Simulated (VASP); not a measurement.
# Bands of PbO along high-symmetry lines by r²SCAN and TB-mBJ

Litharge (PbO), tetragonal, space group P4/nmm (No. 129), with a = 3.999 Å and c = 5.246 Å. The same cell and path were run with r²SCAN and TB-mBJ in VASP. Each set has its zero at its own valence-band top.

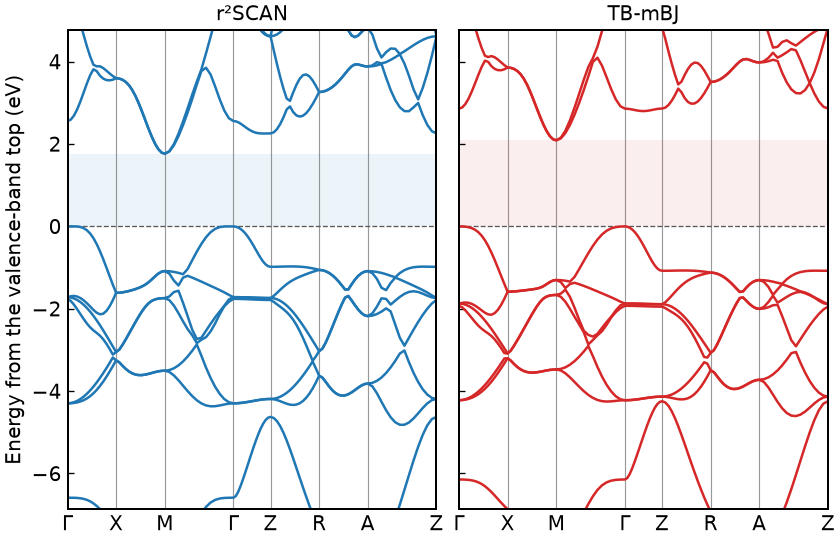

| functional | gap on the path (eV) | smallest vertical gap (eV) | valence top | conduction bottom |
| --- | --- | --- | --- | --- |
| r²SCAN | 1.76 | 2.56 | between Γ and X (about 13 % of the way from Γ) | M |
| TB-mBJ | 2.09 | 2.86 | Γ | M |

TB-mBJ gives the widest gap on this path, 2.09 eV, and r²SCAN the narrowest, 1.76 eV: 0.33 eV apart. The place of a band edge changes with the functional, as the table shows. Spin–orbit coupling is left out; with Pb in the crystal it would split and shift some of these bands, gaps included.

Values given without a source come from calculations.

Wall times of the underlying runs (VASP, SCF and bands, PbO, 4 atoms, k-mesh 7×7×5, cutoff 520 eV), all on 4 MPI ranks of Intel Xeon Platinum 8488C (Sapphire Rapids), shared host:

| level | wall time |
| --- | --- |
| r2SCAN | 4.4 min |
| TB-mBJ | 5.5 min |
